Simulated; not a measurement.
**BSiH5 (singlet): wB97M-V, B2PLYP, RKS PBE0 over a scan of the distance B1–H4 along a hydrogen transfer, cc-pVDZ**

Aim: run BSiH5 (singlet) with these functionals over a scan of the distance B1–H4 along a hydrogen transfer, and hold them against the top wave-function level at the same points.

Computed with an electronic-structure code, Gaussian basis. Level: cc-pVDZ, all electrons in the functionals, frozen cores in the correlation of double hybrids and RPA.

The runs, in order: wB97M-V, B2PLYP, RKS PBE0, at 1.110 Å; 1.194 Å; 1.296 Å; 1.398 Å; 1.501 Å; 1.603 Å; 1.706 Å; 1.808 Å; 1.911 Å.

6 further runs of the same task are left out: 5 that didn't finish, 1 set aside as unsound or not needed.

## 1. The geometry

The geometry derives from fragments relaxed apart (PBE0/def2-TZVP) and kept rigid, so it is no stationary point. A hydrogen atom is moved between rigid fragments.

7 atoms, charge 0, spin multiplicity 1.

Atoms are counted from 1 here; the program's logs count them from 0.

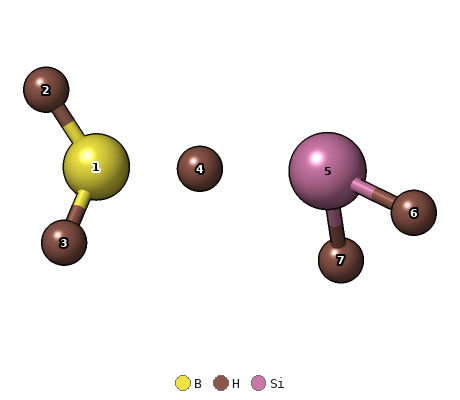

The structure; boron yellow, hydrogen brown, silicon pink; atoms are numbered from 1 in the order of the file.

No dispersion term is added; wB97M-V holds VV10 nonlocal correlation.

The geometry shown and the zero of energy belong to the point 1.501 Å. The yardstick, RCCSDT(Q), and other wave-function levels (R restricted, U unrestricted, valence and pair active spaces) come from earlier runs.

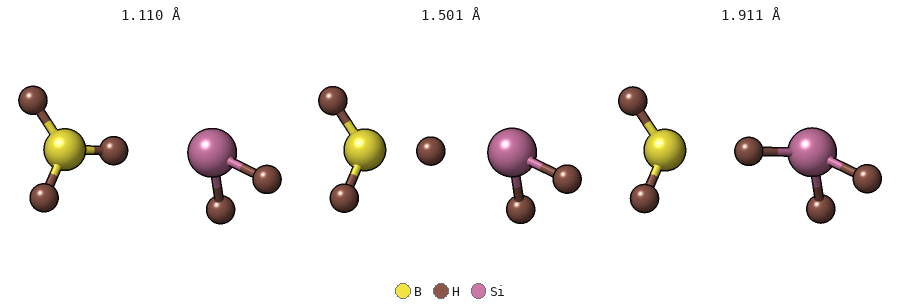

Three points of the scan; sticks are drawn by distance.

## 2. wB97M-V, 1.110 Å

Contents of in.yaml:

```yaml
crystal:
  periodic: [false, false, false]
  atoms:
    - {symbol: B, position_ang: [-2.321996, 0.040114, 0.000000]}
    - {symbol: H, position_ang: [-2.918729, 1.073685, 0.000000]}
    - {symbol: H, position_ang: [-2.918729, -0.993457, 0.000000]}
    - {symbol: H, position_ang: [-1.211996, 0.040114, 0.000000]}
    - {symbol: Si, position_ang: [1.029004, 0.040114, 0.000000]}
    - {symbol: H, position_ang: [1.641184, -0.834170, 1.090012]}
    - {symbol: H, position_ang: [1.641184, -0.834170, -1.090012]}
basis:
  gaussian: {orbitals: cc-pVDZ}
magnetization: {spin_polarized: true, initial_magnetization: 0}
hamiltonian: {xc: {name: wB97M-V}}
output: {orbitals: {seedname: orbitals}}
```

Run with:

```
dft run in.yaml --threads 1 --pin off --events-out ev --progress --plain --max-ram 2393MiB
```

The log of the run, shortened:

```text
Functional definition: wB97M-V
  name "wB97M-V"
  cite "Mardirossian & Head-Gordon, J. Chem. Phys. 144, 214110 (2016) doi:10.1063/1.4952647"
  cite "Becke, J. Chem. Phys. 107, 8554 (1997) doi:10.1063/1.475007"
  cite "Vydrov & Van Voorhis, J. Chem. Phys. 133, 244103 (2010) doi:10.1063/1.3521275"
  # Of w^i u^j: cxij and so on, Table III.
[...]
  gx(w, u) = 1 - cx + cx01*u + cx10*w
  gss(w, u) = css00 + css04*u^4 + css10*w + css20*w^2 + css43*w^4*u^3
  gos(w, u) = cos00 + cos10*w + (cos20 + cos21*u)*w^2 + (cos60 + cos61*u)*w^6
[...]
      + integral(e_c_pw_mod_opposite_spin*gos(b97_w_opposite, b97_u_opposite)) + vv10(b, c)
530 factors; integrals over basis functions are off by at most 1.1e-3 eV
209 factors; integrals over basis functions are off by at most 1.1e-5 eV
[...]
mean field -8629.70359084 eV, -317.1357575402 hartree, gradient 3.8e-5 eV, S^2 0.000000; 1 other end points of the search recorded, 0 dependent functions left out
reference -8629.70363266 eV, -317.1357590770 hartree; 12, 12 occupied and 45, 45 virtual orbitals, 530 factors
Total energy: -8629.70363266 eV, -317.1357590770 hartree
```

It took 8.5 s on 1 thread of Arm Neoverse V1, shared host.

From the report: ⟨S²⟩ of the determinant 0.000 (pure singlet: 0.00).

## 3. wB97M-V, 1.194 Å

Contents of in.yaml:

```yaml
crystal:
  periodic: [false, false, false]
  atoms:
    - {symbol: B, position_ang: [-2.323911, 0.040114, 0.000000]}
    - {symbol: H, position_ang: [-2.920644, 1.073685, 0.000000]}
    - {symbol: H, position_ang: [-2.920644, -0.993457, 0.000000]}
    - {symbol: H, position_ang: [-1.130445, 0.040114, 0.000000]}
    - {symbol: Si, position_ang: [1.027089, 0.040114, 0.000000]}
    - {symbol: H, position_ang: [1.639270, -0.834170, 1.090012]}
    - {symbol: H, position_ang: [1.639270, -0.834170, -1.090012]}
basis:
  gaussian: {orbitals: cc-pVDZ}
magnetization: {spin_polarized: true, initial_magnetization: 0}
hamiltonian: {xc: {name: wB97M-V}}
output: {forces: true, orbitals: {seedname: orbitals}}
```

The command is unchanged.

The log of the run, shortened:

```text
Functional definition: wB97M-V
  name "wB97M-V"
  cite "Mardirossian & Head-Gordon, J. Chem. Phys. 144, 214110 (2016) doi:10.1063/1.4952647"
  cite "Becke, J. Chem. Phys. 107, 8554 (1997) doi:10.1063/1.475007"
  cite "Vydrov & Van Voorhis, J. Chem. Phys. 133, 244103 (2010) doi:10.1063/1.3521275"
  # Of w^i u^j: cxij and so on, Table III.
[...]
  gx(w, u) = 1 - cx + cx01*u + cx10*w
[...]
Atom 3 at    -1.130445     0.040114     0.000000 Å, force     0.118661    -0.050678     0.000000 eV/Å
Atom 4 at     1.027089     0.040114     0.000000 Å, force     0.987825     0.883617    -0.000000 eV/Å
Atom 5 at     1.639270    -0.834170     1.090012 Å, force    -0.216248    -0.299451     0.137776 eV/Å
Atom 6 at     1.639270    -0.834170    -1.090012 Å, force    -0.216248    -0.299451    -0.137776 eV/Å
Dipole moment:    -0.229261    -0.028019    -0.000000 e Å
```

Run time: 10 s. Hardware: 1 thread of Arm Neoverse V1, shared host.

From the report: ⟨S²⟩ of the determinant 0.000 (pure singlet: 0.00).

## 4. wB97M-V, 1.296 Å

Contents of in.yaml:

```yaml
crystal:
  periodic: [false, false, false]
  atoms:
    - {symbol: B, position_ang: [-2.326263, 0.040114, 0.000000]}
    - {symbol: H, position_ang: [-2.922996, 1.073685, 0.000000]}
    - {symbol: H, position_ang: [-2.922996, -0.993457, 0.000000]}
    - {symbol: H, position_ang: [-1.030263, 0.040114, 0.000000]}
    - {symbol: Si, position_ang: [1.024737, 0.040114, 0.000000]}
    - {symbol: H, position_ang: [1.636917, -0.834170, 1.090012]}
    - {symbol: H, position_ang: [1.636917, -0.834170, -1.090012]}
basis:
  gaussian: {orbitals: cc-pVDZ}
magnetization: {spin_polarized: true, initial_magnetization: 0}
hamiltonian: {xc: {name: wB97M-V}}
output: {forces: true, orbitals: {seedname: orbitals}}
```

The command is unchanged.

The log of the run, shortened:

```text
Functional definition: wB97M-V
  name "wB97M-V"
  cite "Mardirossian & Head-Gordon, J. Chem. Phys. 144, 214110 (2016) doi:10.1063/1.4952647"
  cite "Becke, J. Chem. Phys. 107, 8554 (1997) doi:10.1063/1.475007"
  cite "Vydrov & Van Voorhis, J. Chem. Phys. 133, 244103 (2010) doi:10.1063/1.3521275"
  # Of w^i u^j: cxij and so on, Table III.
[...]
  gx(w, u) = 1 - cx + cx01*u + cx10*w
[...]
Atom 3 at    -1.030263     0.040114     0.000000 Å, force    -1.740347    -0.062003     0.000000 eV/Å
Atom 4 at     1.024737     0.040114     0.000000 Å, force     1.123234     0.969171    -0.000000 eV/Å
Atom 5 at     1.636917    -0.834170     1.090012 Å, force    -0.276605    -0.316282     0.148146 eV/Å
Atom 6 at     1.636917    -0.834170    -1.090012 Å, force    -0.276605    -0.316282    -0.148146 eV/Å
Dipole moment:    -0.303203    -0.028661     0.000000 e Å
```

Run time: 11 s. Hardware: 1 thread of Arm Neoverse V1, shared host.

From the report: ⟨S²⟩ of the determinant 0.000 (pure singlet: 0.00).

## 5. wB97M-V, 1.398 Å

Contents of in.yaml:

```yaml
crystal:
  periodic: [false, false, false]
  atoms:
    - {symbol: B, position_ang: [-2.328603, 0.040114, 0.000000]}
    - {symbol: H, position_ang: [-2.925336, 1.073685, 0.000000]}
    - {symbol: H, position_ang: [-2.925336, -0.993457, 0.000000]}
    - {symbol: H, position_ang: [-0.930603, 0.040114, 0.000000]}
    - {symbol: Si, position_ang: [1.022397, 0.040114, 0.000000]}
    - {symbol: H, position_ang: [1.634577, -0.834170, 1.090012]}
    - {symbol: H, position_ang: [1.634577, -0.834170, -1.090012]}
basis:
  gaussian: {orbitals: cc-pVDZ}
magnetization: {spin_polarized: true, initial_magnetization: 0}
hamiltonian: {xc: {name: wB97M-V}}
output: {forces: true, orbitals: {seedname: orbitals}}
```

Same command.

The log of the run, shortened:

```text
Functional definition: wB97M-V
  name "wB97M-V"
  cite "Mardirossian & Head-Gordon, J. Chem. Phys. 144, 214110 (2016) doi:10.1063/1.4952647"
  cite "Becke, J. Chem. Phys. 107, 8554 (1997) doi:10.1063/1.475007"
  cite "Vydrov & Van Voorhis, J. Chem. Phys. 133, 244103 (2010) doi:10.1063/1.3521275"
  # Of w^i u^j: cxij and so on, Table III.
[...]
  gx(w, u) = 1 - cx + cx01*u + cx10*w
[...]
Atom 3 at    -0.930603     0.040114     0.000000 Å, force    -2.716908    -0.056218     0.000000 eV/Å
Atom 4 at     1.022397     0.040114     0.000000 Å, force     1.251904     1.014233    -0.000000 eV/Å
Atom 5 at     1.634577    -0.834170     1.090012 Å, force    -0.338084    -0.318144     0.157996 eV/Å
Atom 6 at     1.634577    -0.834170    -1.090012 Å, force    -0.338084    -0.318144    -0.157996 eV/Å
Dipole moment:    -0.377230    -0.026551     0.000000 e Å
```

It took 11 s on 1 thread of Arm Neoverse V1, shared host.

From the report: ⟨S²⟩ of the determinant 0.000 (pure singlet: 0.00).

## 6. wB97M-V, 1.501 Å

Contents of in.yaml:

```yaml
crystal:
  periodic: [false, false, false]
  atoms:
    - {symbol: B, position_ang: [-2.330966, 0.040114, 0.000000]}
    - {symbol: H, position_ang: [-2.927699, 1.073685, 0.000000]}
    - {symbol: H, position_ang: [-2.927699, -0.993457, 0.000000]}
    - {symbol: H, position_ang: [-0.829966, 0.040114, 0.000000]}
    - {symbol: Si, position_ang: [1.020034, 0.040114, 0.000000]}
    - {symbol: H, position_ang: [1.632214, -0.834170, 1.090012]}
    - {symbol: H, position_ang: [1.632214, -0.834170, -1.090012]}
basis:
  gaussian: {orbitals: cc-pVDZ}
magnetization: {spin_polarized: true, initial_magnetization: 0}
hamiltonian: {xc: {name: wB97M-V}}
output: {orbitals: {seedname: orbitals}}
```

The command is unchanged.

The log of the run, shortened:

```text
Functional definition: wB97M-V
  name "wB97M-V"
  cite "Mardirossian & Head-Gordon, J. Chem. Phys. 144, 214110 (2016) doi:10.1063/1.4952647"
  cite "Becke, J. Chem. Phys. 107, 8554 (1997) doi:10.1063/1.475007"
  cite "Vydrov & Van Voorhis, J. Chem. Phys. 133, 244103 (2010) doi:10.1063/1.3521275"
  # Of w^i u^j: cxij and so on, Table III.
[...]
  gx(w, u) = 1 - cx + cx01*u + cx10*w
[...]
532 factors; integrals over basis functions are off by at most 1.4e-3 eV
209 factors; integrals over basis functions are off by at most 1.3e-5 eV
[...]
mean field -8629.17877410 eV, -317.1164708806 hartree, gradient 2.3e-5 eV, S^2 0.000000; 1 other end points of the search recorded, 0 dependent functions left out
reference -8629.17881583 eV, -317.1164724143 hartree; 12, 12 occupied and 45, 45 virtual orbitals, 532 factors
Total energy: -8629.17881583 eV, -317.1164724143 hartree
```

Wall time 11 s (1 thread of Arm Neoverse V1, shared host).

From the report: ⟨S²⟩ of the determinant 0.000 (pure singlet: 0.00).

## 7. wB97M-V, 1.603 Å

Contents of in.yaml:

```yaml
crystal:
  periodic: [false, false, false]
  atoms:
    - {symbol: B, position_ang: [-2.333306, 0.040114, 0.000000]}
    - {symbol: H, position_ang: [-2.930039, 1.073685, 0.000000]}
    - {symbol: H, position_ang: [-2.930039, -0.993457, 0.000000]}
    - {symbol: H, position_ang: [-0.730306, 0.040114, 0.000000]}
    - {symbol: Si, position_ang: [1.017694, 0.040114, 0.000000]}
    - {symbol: H, position_ang: [1.629875, -0.834170, 1.090012]}
    - {symbol: H, position_ang: [1.629874, -0.834170, -1.090012]}
basis:
  gaussian: {orbitals: cc-pVDZ}
magnetization: {spin_polarized: true, initial_magnetization: 0}
hamiltonian: {xc: {name: wB97M-V}}
output: {forces: true, orbitals: {seedname: orbitals}}
```

Same command.

The log of the run, shortened:

```text
Functional definition: wB97M-V
  name "wB97M-V"
  cite "Mardirossian & Head-Gordon, J. Chem. Phys. 144, 214110 (2016) doi:10.1063/1.4952647"
  cite "Becke, J. Chem. Phys. 107, 8554 (1997) doi:10.1063/1.475007"
  cite "Vydrov & Van Voorhis, J. Chem. Phys. 133, 244103 (2010) doi:10.1063/1.3521275"
  # Of w^i u^j: cxij and so on, Table III.
[...]
  gx(w, u) = 1 - cx + cx01*u + cx10*w
[...]
Atom 3 at    -0.730306     0.040114     0.000000 Å, force    -3.285807     0.054986     0.000000 eV/Å
Atom 4 at     1.017694     0.040114     0.000000 Å, force     1.579546     0.886673     0.000000 eV/Å
Atom 5 at     1.629875    -0.834170     1.090012 Å, force    -0.441813    -0.253656     0.173193 eV/Å
Atom 6 at     1.629874    -0.834170    -1.090012 Å, force    -0.441813    -0.253656    -0.173193 eV/Å
Dipole moment:    -0.502571    -0.008042    -0.000000 e Å
```

Run time: 12 s. Hardware: 1 thread of Arm Neoverse V1, shared host.

From the report: ⟨S²⟩ of the determinant 0.000 (pure singlet: 0.00).

From 1.501 Å: +7.6 kcal/mol.

## 8. wB97M-V, 1.706 Å

Contents of in.yaml:

```yaml
crystal:
  periodic: [false, false, false]
  atoms:
    - {symbol: B, position_ang: [-2.335669, 0.040114, 0.000000]}
    - {symbol: H, position_ang: [-2.932402, 1.073685, 0.000000]}
    - {symbol: H, position_ang: [-2.932402, -0.993457, 0.000000]}
    - {symbol: H, position_ang: [-0.629669, 0.040114, 0.000000]}
    - {symbol: Si, position_ang: [1.015331, 0.040114, 0.000000]}
    - {symbol: H, position_ang: [1.627512, -0.834170, 1.090012]}
    - {symbol: H, position_ang: [1.627512, -0.834170, -1.090012]}
basis:
  gaussian: {orbitals: cc-pVDZ}
magnetization: {spin_polarized: true, initial_magnetization: 0}
hamiltonian: {xc: {name: wB97M-V}}
output: {orbitals: {seedname: orbitals}}
```

Same command.

The log of the run, shortened:

```text
Functional definition: wB97M-V
  name "wB97M-V"
  cite "Mardirossian & Head-Gordon, J. Chem. Phys. 144, 214110 (2016) doi:10.1063/1.4952647"
  cite "Becke, J. Chem. Phys. 107, 8554 (1997) doi:10.1063/1.475007"
  cite "Vydrov & Van Voorhis, J. Chem. Phys. 133, 244103 (2010) doi:10.1063/1.3521275"
  # Of w^i u^j: cxij and so on, Table III.
[...]
  gx(w, u) = 1 - cx + cx01*u + cx10*w
[...]
531 factors; integrals over basis functions are off by at most 1.8e-3 eV
209 factors; integrals over basis functions are off by at most 1.1e-5 eV
[...]
mean field -8628.50757118 eV, -317.0918046284 hartree, gradient 9.7e-6 eV, S^2 0.067858; 3 other end points of the search recorded, 0 dependent functions left out
reference -8628.50761285 eV, -317.0918061599 hartree; 12, 12 occupied and 45, 45 virtual orbitals, 531 factors
Total energy: -8628.50761285 eV, -317.0918061599 hartree
```

It took 26 s on 1 thread of Arm Neoverse V1, shared host.

From the report: ⟨S²⟩ of the determinant 0.068 (pure singlet: 0.00).

From 1.501 Å: +15.5 kcal/mol.

## 9. wB97M-V, 1.808 Å

Contents of in.yaml:

```yaml
crystal:
  periodic: [false, false, false]
  atoms:
    - {symbol: B, position_ang: [-2.338009, 0.040114, 0.000000]}
    - {symbol: H, position_ang: [-2.934742, 1.073685, 0.000000]}
    - {symbol: H, position_ang: [-2.934742, -0.993457, 0.000000]}
    - {symbol: H, position_ang: [-0.530009, 0.040114, 0.000000]}
    - {symbol: Si, position_ang: [1.012991, 0.040114, 0.000000]}
    - {symbol: H, position_ang: [1.625172, -0.834170, 1.090012]}
    - {symbol: H, position_ang: [1.625172, -0.834170, -1.090012]}
basis:
  gaussian: {orbitals: cc-pVDZ}
magnetization: {spin_polarized: true, initial_magnetization: 0}
hamiltonian: {xc: {name: wB97M-V}}
output: {forces: true, orbitals: {seedname: orbitals}}
```

The command is unchanged.

The log of the run:

```text
Functional definition: wB97M-V
  name "wB97M-V"
  cite "Mardirossian & Head-Gordon, J. Chem. Phys. 144, 214110 (2016) doi:10.1063/1.4952647"
  cite "Becke, J. Chem. Phys. 107, 8554 (1997) doi:10.1063/1.475007"
  cite "Vydrov & Van Voorhis, J. Chem. Phys. 133, 244103 (2010) doi:10.1063/1.3521275"
  # Of w^i u^j: cxij and so on, Table III.
  parameter omega = 0.3/bohr
  parameter cx = 0.15
  parameter cx01 = 1.007
  parameter cx10 = 0.259
  parameter css00 = 0.443
  parameter css04 = -1.437
  parameter css10 = -4.535
  parameter css20 = -3.390
  parameter css43 = 4.278
  parameter cos00 = 1.000
  parameter cos10 = 1.358
  parameter cos20 = 2.924
  parameter cos21 = -8.812
  parameter cos60 = -1.390
  parameter cos61 = 9.142
  parameter b = 6.0
  parameter c = 0.01
  gx(w, u) = 1 - cx + cx01*u + cx10*w
  gss(w, u) = css00 + css04*u^4 + css10*w + css20*w^2 + css43*w^4*u^3
  gos(w, u) = cos00 + cos10*w + (cos20 + cos21*u)*w^2 + (cos60 + cos61*u)*w^6
  exchange = spin_sum(e_x_unif_sr(omega)*gx(b97_w, b97_u_x)) + cx*exact_x_sr(omega) + exact_x_lr(omega)
  correlation = spin_sum(e_c_pw_mod_same_spin*gss(b97_w, b97_u_same))
      + integral(e_c_pw_mod_opposite_spin*gos(b97_w_opposite, b97_u_opposite)) + vv10(b, c)
530 factors; integrals over basis functions are off by at most 1.9e-3 eV
209 factors; integrals over basis functions are off by at most 1.1e-5 eV
mean field evaluation 1: about -8627.4463 eV, gradient 7.3e0 eV
mean field evaluation 2: about -8627.8516 eV, gradient 5.2e0 eV
mean field evaluation 4: about -8628.0917 eV, gradient 2.4e-1 eV
mean field evaluation 8: about -8628.1466 eV, gradient 2.3e-2 eV
mean field evaluation 16: about -8628.1466 eV, gradient 2.8e-5 eV
mean field evaluation 32: about -8628.2302 eV, gradient 2.8e-5 eV
mean field -8628.23015884 eV, -317.0816099128 hartree, gradient 2.3e-5 eV, S^2 0.473824; 5 other end points of the search recorded, 0 dependent functions left out
the calculation of the forces begins
reference -8628.23020037 eV, -317.0816114389 hartree; 12, 12 occupied and 45, 45 virtual orbitals, 530 factors
Total energy: -8628.23020037 eV, -317.0816114389 hartree
Atom 0 at    -2.338009     0.040114     0.000000 Å, force     0.641218    -0.483011     0.000000 eV/Å
Atom 1 at    -2.934742     1.073685     0.000000 Å, force     0.343608     0.400288     0.000000 eV/Å
Atom 2 at    -2.934742    -0.993457     0.000000 Å, force     0.167241    -0.303254    -0.000000 eV/Å
Atom 3 at    -0.530009     0.040114     0.000000 Å, force    -2.374975     0.281501    -0.000000 eV/Å
Atom 4 at     1.012991     0.040114     0.000000 Å, force     2.130344    -0.180568     0.000000 eV/Å
Atom 5 at     1.625172    -0.834170     1.090012 Å, force    -0.453718     0.142522     0.212247 eV/Å
Atom 6 at     1.625172    -0.834170    -1.090012 Å, force    -0.453718     0.142522    -0.212247 eV/Å
Dipole moment:    -0.424186     0.061547     0.000000 e Å
```

Wall time 23 s (1 thread of Arm Neoverse V1, shared host).

From the report: ⟨S²⟩ of the determinant 0.474 (pure singlet: 0.00).

From 1.501 Å: +21.9 kcal/mol.

## 10. wB97M-V, 1.911 Å

Contents of in.yaml:

```yaml
crystal:
  periodic: [false, false, false]
  atoms:
    - {symbol: B, position_ang: [-2.340372, 0.040114, 0.000000]}
    - {symbol: H, position_ang: [-2.937105, 1.073685, 0.000000]}
    - {symbol: H, position_ang: [-2.937105, -0.993457, 0.000000]}
    - {symbol: H, position_ang: [-0.429372, 0.040114, 0.000000]}
    - {symbol: Si, position_ang: [1.010628, 0.040114, 0.000000]}
    - {symbol: H, position_ang: [1.622809, -0.834170, 1.090012]}
    - {symbol: H, position_ang: [1.622809, -0.834170, -1.090012]}
basis:
  gaussian: {orbitals: cc-pVDZ}
magnetization: {spin_polarized: true, initial_magnetization: 0}
hamiltonian: {xc: {name: wB97M-V}}
output: {forces: true, orbitals: {seedname: orbitals}}
```

The command is unchanged.

The log of the run:

```text
Functional definition: wB97M-V
  name "wB97M-V"
  cite "Mardirossian & Head-Gordon, J. Chem. Phys. 144, 214110 (2016) doi:10.1063/1.4952647"
  cite "Becke, J. Chem. Phys. 107, 8554 (1997) doi:10.1063/1.475007"
  cite "Vydrov & Van Voorhis, J. Chem. Phys. 133, 244103 (2010) doi:10.1063/1.3521275"
  # Of w^i u^j: cxij and so on, Table III.
  parameter omega = 0.3/bohr
  parameter cx = 0.15
  parameter cx01 = 1.007
  parameter cx10 = 0.259
  parameter css00 = 0.443
  parameter css04 = -1.437
  parameter css10 = -4.535
  parameter css20 = -3.390
  parameter css43 = 4.278
  parameter cos00 = 1.000
  parameter cos10 = 1.358
  parameter cos20 = 2.924
  parameter cos21 = -8.812
  parameter cos60 = -1.390
  parameter cos61 = 9.142
  parameter b = 6.0
  parameter c = 0.01
  gx(w, u) = 1 - cx + cx01*u + cx10*w
  gss(w, u) = css00 + css04*u^4 + css10*w + css20*w^2 + css43*w^4*u^3
  gos(w, u) = cos00 + cos10*w + (cos20 + cos21*u)*w^2 + (cos60 + cos61*u)*w^6
  exchange = spin_sum(e_x_unif_sr(omega)*gx(b97_w, b97_u_x)) + cx*exact_x_sr(omega) + exact_x_lr(omega)
  correlation = spin_sum(e_c_pw_mod_same_spin*gss(b97_w, b97_u_same))
      + integral(e_c_pw_mod_opposite_spin*gos(b97_w_opposite, b97_u_opposite)) + vv10(b, c)
529 factors; integrals over basis functions are off by at most 1.9e-3 eV
209 factors; integrals over basis functions are off by at most 1.4e-5 eV
mean field evaluation 1: about -8626.8344 eV, gradient 8.1e0 eV
mean field evaluation 2: about -8627.1727 eV, gradient 7.5e0 eV
mean field evaluation 4: about -8627.6619 eV, gradient 2.9e-1 eV
mean field evaluation 8: about -8627.7177 eV, gradient 3.4e-2 eV
mean field evaluation 16: about -8627.7178 eV, gradient 2.9e-5 eV
mean field evaluation 32: about -8627.9209 eV, gradient 3.1e-1 eV
mean field evaluation 64: about -8627.6991 eV, gradient 2.0e0 eV
mean field -8627.97973883 eV, -317.0724071474 hartree, gradient 2.4e-5 eV, S^2 0.700669; 4 other end points of the search recorded, 0 dependent functions left out
the calculation of the forces begins
reference -8627.97978028 eV, -317.0724086705 hartree; 12, 12 occupied and 45, 45 virtual orbitals, 529 factors
Total energy: -8627.97978028 eV, -317.0724086705 hartree
Atom 0 at    -2.340372     0.040114     0.000000 Å, force    -0.081659    -0.391663    -0.000000 eV/Å
Atom 1 at    -2.937105     1.073685     0.000000 Å, force     0.269146     0.417761     0.000000 eV/Å
Atom 2 at    -2.937105    -0.993457     0.000000 Å, force     0.134006    -0.334473     0.000000 eV/Å
Atom 3 at    -0.429372     0.040114     0.000000 Å, force    -2.724947     0.352474     0.000000 eV/Å
Atom 4 at     1.010628     0.040114     0.000000 Å, force     3.271047    -0.733599     0.000000 eV/Å
Atom 5 at     1.622809    -0.834170     1.090012 Å, force    -0.433797     0.344750     0.230813 eV/Å
Atom 6 at     1.622809    -0.834170    -1.090012 Å, force    -0.433797     0.344750    -0.230813 eV/Å
Dipole moment:    -0.324801     0.093004     0.000000 e Å
```

It took 26 s on 1 thread of Arm Neoverse V1, shared host.

From the report: ⟨S²⟩ of the determinant 0.701 (pure singlet: 0.00). The determinant is far from a pure spin state, so its energy mixes those of several spin states (harmless only where they are near-degenerate, as at dissociation).

From 1.501 Å: +27.7 kcal/mol.

(Part 1 of 3 ends here.)
